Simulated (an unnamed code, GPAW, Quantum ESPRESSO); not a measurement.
# Angle-resolved view of monolayer H-TaSe2, part 6 of 9

How far below the vacuum do the levels of monolayer H-TaSe2 lie, and where along the normal do they sit? The plain 1×1 cell leaves out the charge-density wave that the real sheet forms. Spin–orbit coupling is left out of the bands unless a step names it.

What experiments report for this system:
- Band energy, upper non-dispersive band, below Fermi level: 0.3 eV (ARPES; MBE-grown monolayer on bilayer graphene; 10 K; Weak non-dispersive state, seen in the graphene K-point spectrum and overlapping graphene pi bands; charge density wave phase). “Controlling structure and interfacial interaction of monolayer TaSe2 on bilayer graphene”, 2024, pmc:11018566.
- Band energy, first non-dispersive CDW state, below Fermi level: 0.3 eV (ARPES; MBE monolayer on bilayer graphene; Weak non-dispersive feature seen near graphene K point, overlapping graphene pi bands; charge-density-wave phase on a substrate.). “Controlling structure and interfacial interaction of monolayer TaSe2 on bilayer graphene”, 2024, arxiv:2407.19207.

unnamed code, Quantum ESPRESSO 7.5 and GPAW 26.7.0; DFT, PBEsol, plane-wave PAW, default files, scalar-relativistic (the session's first sound run).

So far, work function, upper face (eV): step 3 (relaxing the atoms, PBEsol) 5.38; step 4 (layer-resolved bands, DOS and potential, PBEsol) 5.42; step 6 (Quantum ESPRESSO: planar potential) 5.42.

### Step 8. Quantum ESPRESSO: bands

Level of this step: DFT, PBEsol, plane waves, ultrasoft GBRV pseudopotentials, scalar-relativistic (Quantum ESPRESSO).

The bands are solved at chosen points on the fixed potential, and their plane-wave coefficients give each state's share by layer.

Input file bands.in:

```
&control
  calculation = 'bands'
  prefix = 'pes'
  outdir = './tmp'
  pseudo_dir = './pp'
  verbosity = 'high'
/
&system
  ibrav = 0
  nat = 3
  ntyp = 2
  ecutwfc = 40.0
  ecutrho = 200.0
  occupations = 'smearing'
  nbnd = 21
  smearing = 'fd'
  degauss = 0.00147
  nspin = 2
  starting_magnetization(2) = -0.046
/
&electrons
  conv_thr = 3e-09
  mixing_beta = 0.3
  electron_maxstep = 120
  mixing_mode = 'local-TF'
  diago_full_acc = .true.
/
ATOMIC_SPECIES
Se 78.9710 se_pbesol_v1.uspp.F.UPF
Ta 180.9479 ta_pbesol_v1.uspp.F.UPF
CELL_PARAMETERS angstrom
 3.389046932 -0.010261291 0.000000000
 1.704682095 2.929130136 0.000000000
 0.000000000 -0.000000000 18.328388340
ATOMIC_POSITIONS crystal
Se 0.833727249 0.833727249 0.591441326
Ta 0.500545501 0.500545501 0.500000000
Se 0.833727249 0.833727249 0.408558674
K_POINTS crystal
46
 0.50000000 0.00000000 0.00000000 1
 0.45833333 0.00000000 0.00000000 1
 0.41666667 0.00000000 0.00000000 1
 0.37500000 0.00000000 0.00000000 1
 0.33333333 0.00000000 0.00000000 1
 0.29166667 0.00000000 0.00000000 1
 ! [... 38 more points ...]
 0.04545455 -0.04545455 0.00000000 1
 0.02272727 -0.02272727 0.00000000 1
```

The run is started by

```
$ OMP_NUM_THREADS=1 mpirun -n 8 pw.x -nk 8 -in bands.in > bands.out
```

The log of the run:

```text
[banner, memory and clock lines left out]
Program PWSCF v.7.5 starts

          URL

     Atomic positions and unit cell read from directory:
     ./tmp/pes.save/

     Message from routine setup:
     using ibrav=0 with symmetry is DISCOURAGED, use correct ibrav instead

     G-vector sticks info

     bravais-lattice index     =            0
     lattice parameter (alat)  =       6.4044  a.u.
     unit-cell volume          =    1229.9904 (a.u.)^3
     number of atoms/cell      =            3
     number of atomic types    =            2
     number of electrons       =        25.00
     number of Kohn-Sham states=           21
     kinetic-energy cutoff     =      40.0000  Ry
     charge density cutoff     =     200.0000  Ry
     Exchange-correlation= SLA  PW   PSX  PSC
                           (   1   4  10   8   0   0   0)

     celldm(1)=   6.404400  celldm(2)=   0.000000  celldm(3)=   0.000000
     celldm(4)=   0.000000  celldm(5)=   0.000000  celldm(6)=   0.000000

     crystal axes: (cart. coord. in units of alat)
               a(1) = (   0.999995  -0.003028   0.000000 )
               a(2) = (   0.502995   0.864289   0.000000 )
               a(3) = (   0.000000  -0.000000   5.408100 )

     reciprocal axes: (cart. coord. in units 2 pi/alat)
               b(1) = (  0.998246 -0.580955 -0.000000 )
               b(2) = (  0.003497  1.154985  0.000000 )
               b(3) = ( -0.000000  0.000000  0.184908 )

     PseudoPot. # 1 for Se read from file:
     ./pp/se_pbesol_v1.uspp.F.UPF
     Pseudo is Ultrasoft + core correction, Zval =  6.0
     Generated by new atomic code, or converted to UPF format
     Using radial grid of  877 points,  6 beta functions with:
                l(1) =   0
                l(2) =   0
                l(3) =   1
                l(4) =   1
                l(5) =   2
                l(6) =   2
     Q(r) pseudized with  8 coefficients,  rinner =    1.300   1.300   1.300
                                                       1.300   1.300

     PseudoPot. # 2 for Ta read from file:
     ./pp/ta_pbesol_v1.uspp.F.UPF
     Pseudo is Ultrasoft + core correction, Zval = 13.0
     Generated by new atomic code, or converted to UPF format
     Using radial grid of  921 points,  7 beta functions with:
                l(1) =   0
                l(2) =   0
                l(3) =   1
                l(4) =   1
                l(5) =   2
                l(6) =   2
                l(7) =   3
     Q(r) pseudized with  6 coefficients,  rinner =    1.300   1.300   1.300
                                                       1.300   1.300   1.300
                                                       1.300

     atomic species   valence    mass     pseudopotential
     Se                6.00    78.97100     Se( 1.00)
     Ta               13.00   180.94790     Ta( 1.00)

     Starting magnetic structure
     atomic species   magnetization
     Se              0.000
     Ta             -0.046

      2 Sym. Ops. (no inversion) found

                                    s                        frac. trans.

      isym =  1     identity

 cryst.   s( 1) = (     1          0          0      )
                  (     0          1          0      )
                  (     0          0          1      )

 cart.    s( 1) = (  1.0000000  0.0000000  0.0000000 )
                  (  0.0000000  1.0000000  0.0000000 )
                  (  0.0000000  0.0000000  1.0000000 )

      isym =  2     inv. 180 deg rotation - cart. axis [0,0,1]

 cryst.   s( 2) = (     1          0          0      )
                  (     0          1          0      )
                  (     0          0         -1      )

 cart.    s( 2) = (  1.0000000  0.0000000  0.0000000 )
                  (  0.0000000  1.0000000  0.0000000 )
                  (  0.0000000  0.0000000 -1.0000000 )

   Cartesian axes

     site n.     atom                  positions (alat units)
         1        Se     tau(   1) = (   1.2530842   0.7180571   3.1985738  )
         2        Ta     tau(   2) = (   0.7523152   0.4311005   2.7040499  )
         3        Se     tau(   3) = (   1.2530842   0.7180571   2.2095261  )

   Crystallographic axes

     site n.     atom                  positions (cryst. coord.)
         1        Se     tau(   1) = (  0.8337272  0.8337272  0.5914413  )
         2        Ta     tau(   2) = (  0.5005455  0.5005455  0.5000000  )
         3        Se     tau(   3) = (  0.8337272  0.8337272  0.4085587  )

     number of k points=    46  Fermi-Dirac smearing, width (Ry)=  0.0015
                       cart. coord. in units 2pi/alat
        k(    1) = (   0.4991228  -0.2904773   0.0000000), wk =   0.0217391
        k(    2) = (   0.4575292  -0.2662708   0.0000000), wk =   0.0217391
        k(    3) = (   0.4159357  -0.2420644   0.0000000), wk =   0.0217391
        k(    4) = (   0.3743421  -0.2178579   0.0000000), wk =   0.0217391
        k(    5) = (   0.3327485  -0.1936515   0.0000000), wk =   0.0217391
        k(    6) = (   0.2911550  -0.1694451   0.0000000), wk =   0.0217391
        k(    7) = (   0.2495614  -0.1452386   0.0000000), wk =   0.0217391
        k(    8) = (   0.2079678  -0.1210322   0.0000000), wk =   0.0217391
        k(    9) = (   0.1663743  -0.0968258   0.0000000), wk =   0.0217391
        k(   10) = (   0.1247807  -0.0726193   0.0000000), wk =   0.0217391
        k(   11) = (   0.0831871  -0.0484129   0.0000000), wk =   0.0217391
        k(   12) = (   0.0415936  -0.0242064   0.0000000), wk =   0.0217391
        k(   13) = (   0.0000000   0.0000000   0.0000000), wk =   0.0217391
        k(   14) = (   0.0417393   0.0239179   0.0000000), wk =   0.0217391
        k(   15) = (   0.0834785   0.0478359   0.0000000), wk =   0.0217391
        k(   16) = (   0.1252178   0.0717538   0.0000000), wk =   0.0217391
[...]
cryst. coord.
[...]
k(   39) = (   0.1818182  -0.1818182   0.0000000), wk =   0.0217391
        k(   40) = (   0.1590909  -0.1590909   0.0000000), wk =   0.0217391
        k(   41) = (   0.1363636  -0.1363636   0.0000000), wk =   0.0217391
        k(   42) = (   0.1136364  -0.1136364   0.0000000), wk =   0.0217391
        k(   43) = (   0.0909091  -0.0909091   0.0000000), wk =   0.0217391
        k(   44) = (   0.0681818  -0.0681818   0.0000000), wk =   0.0217391
        k(   45) = (   0.0454545  -0.0454545   0.0000000), wk =   0.0217391
        k(   46) = (   0.0227273  -0.0227273   0.0000000), wk =   0.0217391

     Dense  grid:    58649 G-vectors     FFT dimensions: (  30,  30, 160)

     Smooth grid:    42013 G-vectors     FFT dimensions: (  25,  25, 144)

[...]
Starting wfcs are   21 randomized atomic wfcs

     Band Structure Calculation
     Davidson diagonalization with overlap

     Computing kpt #:     1  of    12 on this pool

     Computing kpt #:     2  of    12 on this pool

     Computing kpt #:     3  of    12 on this pool

     Computing kpt #:     4  of    12 on this pool

     Computing kpt #:     5  of    12 on this pool

     Computing kpt #:     6  of    12 on this pool

     Computing kpt #:     7  of    12 on this pool

     Computing kpt #:     8  of    12 on this pool

     Computing kpt #:     9  of    12 on this pool

     Computing kpt #:    10  of    12 on this pool

     Computing kpt #:    11  of    12 on this pool

     Computing kpt #:    12  of    12 on this pool

     ethr =  1.20E-11,  avg # of iterations = 64.6

     End of band structure calculation

 ------ SPIN UP ------------

          k = 0.4991-0.2905 0.0000 (  5238 PWs)   bands (ev):

   -68.0424 -34.6975 -34.5064 -34.5057 -12.5667 -12.3209  -5.8736  -4.6190
    -3.7784  -2.5808  -1.7225  -0.8599  -0.5074   3.3184   3.6036   4.0942
     4.6954   5.0251   7.1718   7.2501   8.5119

          k = 0.4575-0.2663 0.0000 (  5238 PWs)   bands (ev):

   -68.0426 -34.6934 -34.5074 -34.5046 -12.6064 -12.3367  -5.8143  -4.5701
    -3.7933  -2.5597  -1.7160  -0.8715  -0.5381   3.2859   3.5063   4.0752
     4.8741   5.0117   7.1035   7.2220   8.3631

          k = 0.4159-0.2421 0.0000 (  5237 PWs)   bands (ev):

   -68.0431 -34.6811 -34.5099 -34.5017 -12.7195 -12.3823  -5.6436  -4.4269
    -3.8447  -2.4968  -1.6952  -0.9077  -0.6030   3.2012   3.3094   4.0129
     4.9704   5.2849   6.9445   7.1442   8.0179

          k = 0.3743-0.2179 0.0000 (  5243 PWs)   bands (ev):

   -68.0440 -34.6616 -34.5141 -34.4970 -12.8905 -12.4524  -5.3816  -4.1994
    -3.9444  -2.3935  -1.6567  -0.9715  -0.6411   3.0947   3.0995   3.8985
     4.8974   5.7506   6.7618   6.9966   7.5952

          k = 0.3327-0.1937 0.0000 (  5257 PWs)   bands (ev):

   -68.0451 -34.6361 -34.5195 -34.4910 -13.0996 -12.5398  -5.0649  -4.0863
    -3.9034  -2.2524  -1.5955  -1.0654  -0.5997   2.8992   3.0042   3.7327
     4.7880   6.0384   6.6392   6.7396   7.3333

          k = 0.2912-0.1694 0.0000 (  5281 PWs)   bands (ev):

   -68.0464 -34.6064 -34.5258 -34.4839 -13.3268 -12.6366  -4.7993  -4.1761
    -3.5603  -2.0772  -1.5066  -1.1879  -0.4631   2.7287   2.9529   3.5329
     4.6382   5.9280   6.4162   6.5885   7.3304

          k = 0.2496-0.1452 0.0000 (  5285 PWs)   bands (ev):

   -68.0478 -34.5739 -34.5325 -34.4764 -13.5548 -12.7352  -4.8298  -3.9625
    -3.1957  -1.8738  -1.3872  -1.3319  -0.2533   2.6090   2.9540   3.3297
     4.4473   5.6576   6.0874   6.4226   7.4069

          k = 0.2080-0.1210 0.0000 (  5299 PWs)   bands (ev):

   -68.0492 -34.5414 -34.5393 -34.4688 -13.7692 -12.8289  -5.0407  -3.5507
    -2.8374  -1.6506  -1.4855  -1.2416  -0.0165   2.5676   3.0056   3.1587
     4.2209   5.3764   5.7847   6.1855   7.2512

          k = 0.1664-0.0968 0.0000 (  5295 PWs)   bands (ev):

[...]
3.9728   5.1180   5.5231   5.8939   6.8622

          k = 0.1248-0.0726 0.0000 (  5287 PWs)   bands (ev):

[...]
3.7255   4.8817   5.3105   5.5384   6.4661

          k = 0.0832-0.0484 0.0000 (  5285 PWs)   bands (ev):

[...]
3.5096   4.6367   5.1515   5.1859   6.1942

          k = 0.0416-0.0242 0.0000 (  5280 PWs)   bands (ev):

[...]
3.3785   4.3677   4.9704   5.0503   6.0433

          k = 0.0000 0.0000 0.0000 (  5277 PWs)   bands (ev):

[...]
3.4113   4.2240   4.9066   5.0148   5.9944

          k = 0.0417 0.0239 0.0000 (  5279 PWs)   bands (ev):

[...]
3.3845   4.3674   4.9703   5.0503   6.0433

          k = 0.0835 0.0478 0.0000 (  5285 PWs)   bands (ev):

[...]
3.5068   4.6364   5.1514   5.1856   6.1939

          k = 0.1252 0.0718 0.0000 (  5283 PWs)   bands (ev):

[...]
3.7229   4.8815   5.3105   5.5379   6.4653

          k = 0.1670 0.0957 0.0000 (  5295 PWs)   bands (ev):

[...]
k = 0.2087 0.1196 0.0000 (  5301 PWs)   bands (ev):

[...]
k = 0.2504 0.1435 0.0000 (  5285 PWs)   bands (ev):

[...]
k = 0.2922 0.1674 0.0000 (  5279 PWs)   bands (ev):

[...]
k = 0.3339 0.1913 0.0000 (  5257 PWs)   bands (ev):

[...]
k = 0.3757 0.2153 0.0000 (  5243 PWs)   bands (ev):

[...]
k = 0.4174 0.2392 0.0000 (  5236 PWs)   bands (ev):

[...]
k = 0.4591 0.2631 0.0000 (  5234 PWs)   bands (ev):

[...]
k = 0.5009 0.2870 0.0000 (  5238 PWs)   bands (ev):

[...]
k = 0.4748-0.8285 0.0000 (  5228 PWs)   bands (ev):

[...]
k = 0.4522-0.7891 0.0000 (  5218 PWs)   bands (ev):

[...]
k = 0.4296-0.7496 0.0000 (  5236 PWs)   bands (ev):

[...]
k = 0.4069-0.7102 0.0000 (  5220 PWs)   bands (ev):

[...]
------ SPIN DOWN ----------

[...]
k = 0.0000 0.0000 0.0000 (  5277 PWs)   bands (ev):

[...]
k = 0.0417 0.0239 0.0000 (  5279 PWs)   bands (ev):

[...]
k = 0.0835 0.0478 0.0000 (  5285 PWs)   bands (ev):

[...]
k = 0.1252 0.0718 0.0000 (  5283 PWs)   bands (ev):

[...]
k = 0.1670 0.0957 0.0000 (  5295 PWs)   bands (ev):

[...]
k = 0.2087 0.1196 0.0000 (  5301 PWs)   bands (ev):

[...]
k = 0.2504 0.1435 0.0000 (  5285 PWs)   bands (ev):

[...]
k = 0.2922 0.1674 0.0000 (  5279 PWs)   bands (ev):

[...]
k = 0.3339 0.1913 0.0000 (  5257 PWs)   bands (ev):

[...]
k = 0.3757 0.2153 0.0000 (  5243 PWs)   bands (ev):

[...]
k = 0.4174 0.2392 0.0000 (  5236 PWs)   bands (ev):

[...]
k = 0.4591 0.2631 0.0000 (  5234 PWs)   bands (ev):

[...]
k = 0.5009 0.2870 0.0000 (  5238 PWs)   bands (ev):

[...]
k = 0.1809-0.3156 0.0000 (  5255 PWs)   bands (ev):

[...]
4.8912   6.3016   6.6825   7.1960   7.4546

          k = 0.1583-0.2762 0.0000 (  5263 PWs)   bands (ev):

[...]
4.7253   5.9435   6.3275   6.8502   7.6627

          k = 0.1356-0.2367 0.0000 (  5277 PWs)   bands (ev):

[...]
4.5022   5.6177   6.0038   6.5205   7.5980

          k = 0.1130-0.1973 0.0000 (  5311 PWs)   bands (ev):

[...]
4.2401   5.3298   5.7178   6.1973   7.2286

          k = 0.0904-0.1578 0.0000 (  5291 PWs)   bands (ev):

   -68.0507 -34.5467 -34.5031 -34.4614 -13.9961 -12.9285  -5.3129  -2.9884
    -2.3953  -1.6935  -1.5826  -0.8735   0.2463   2.6532   2.9757   3.0896
     3.9654   5.0777   5.4756   5.8556   6.7785

          k = 0.0678-0.1184 0.0000 (  5287 PWs)   bands (ev):

   -68.0518 -34.5516 -34.4799 -34.4549 -14.1368 -12.9908  -5.4952  -2.5961
    -2.1769  -1.7926  -1.2541  -0.8529   0.3651   2.8411   3.0302   3.2038
     3.7072   4.8485   5.2814   5.4843   6.4121

          k = 0.0452-0.0789 0.0000 (  5301 PWs)   bands (ev):

   -68.0525 -34.5554 -34.4618 -34.4505 -14.2408 -13.0368  -5.6315  -2.2621
    -1.9898  -1.8782  -1.0138  -0.8387   0.4351   3.0721   3.1374   3.3089
     3.4951   4.6086   5.1375   5.1545   6.1722

          k = 0.0226-0.0395 0.0000 (  5283 PWs)   bands (ev):

   -68.0530 -34.5576 -34.4502 -34.4477 -14.3046 -13.0650  -5.7156  -2.0325
    -1.9345  -1.8598  -0.8757  -0.8279   0.4678   3.2519   3.2991   3.3557
     3.3789   4.3544   4.9633   5.0466   6.0381

     XML data file, pseudopotentials, collected wavefunctions

```

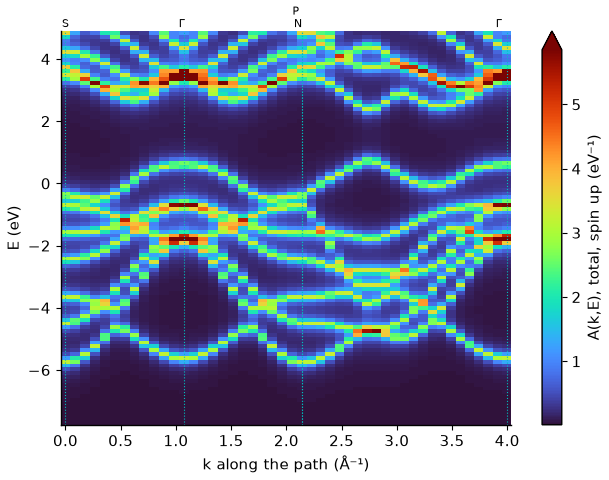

A(k,E), total, spin up over k along the path and E. Zero: Fermi level.

Peaks of A(k,E) at the labelled points: for each region the eleven nearest the zero at most, each over 6 % of that point's highest, and the highest may be left out; weight and spread sum the levels within three half widths or 0.3 eV, so near peaks share levels. Peaks of the spectral function, the first 40 of 109 rows:

```
point  weight on  E (eV)  A (1/eV)  weight near the peak  rms spread of levels (eV)
    S      total   -4.48     6.486                     2                          0
    S      total   -3.64     6.507                     2                          0
    S      total   -2.46       6.5                     2                          0
    S      total    -1.6     6.574                     2                          0
    S      total   -0.72     6.941                     2                          0
    S      total   -0.38     6.927                     2                          0
    S      total    3.46     7.215                     4                      0.143
    S      total    3.74     7.375                     4                      0.143
    S      total    4.22     6.968                     2                          0
    S      total    4.82     7.134                     2                          0
    S        top   -5.74     1.805                 0.561                          0
    S        top   -4.48     2.259                 0.702                          0
    S        top   -3.64      1.54                 0.469                          0
    S        top   -2.46     1.563                 0.479                          0
    S        top    -1.6     2.024                  0.62                          0
    S        top   -0.72     2.284                 0.689                          0
    S        top   -0.38      1.11                  0.29                          0
    S        top    3.74     0.795                 0.273                      0.113
    S        top    4.22     1.489                 0.442                          0
    S        top    4.82     1.475                 0.411                          0
    S     middle   -4.48     1.017                 0.301                          0
    S     middle   -3.64     2.889                 0.899                          0
    S     middle   -2.46     2.154                 0.664                          0
    S     middle    -1.6      1.65                 0.496                          0
    S     middle   -0.72      1.32                 0.314                          0
    S     middle   -0.38     3.795                  1.16                          0
    S     middle    3.46     6.308                 3.165                      0.141
    S     middle    3.72     5.026                 3.165                      0.141
    S     middle    4.22     2.919                 0.795                          0
    S     middle    4.82     3.623                 1.022                          0
    Γ      total   -5.62     6.365                     2                          0
    Γ      total   -1.82     15.05                     6                      0.066
    Γ      total    -0.7     12.92                     4                      0.005
    Γ      total     0.6     6.483                     2                          0
    Γ      total    3.48     20.33                     8                      0.051
    Γ      total    4.36     6.933                     2                          0
    Γ        top   -5.62     1.403                 0.441                          0
    Γ        top   -1.78     2.616                 1.208                      0.069
    Γ        top    -1.7     2.745                 1.208                      0.069
    Γ        top    -0.7     2.939                 0.911                      0.005
```

Levels are drawn here with a half width of 0.1 eV, so heights of A(k,E) don't compare between steps with other widths.

(Part 6 of 9 ends here.)

[Logs are printed without paths, hosts, clocks, repeated set-up lines and the standing remarks that a program may print on its own settings, such as how far it seeks lower states.]

[Hosts, paths, dates, database ids (printed as entryN), source tags and the programs' standing remarks are cut or masked in the printed files.]

[Maps of the electrostatic potential energy from the unnamed code leave out the sawtooth potential of an applied field or a dipole correction, so their vacuum need not be flat; work functions include it.]
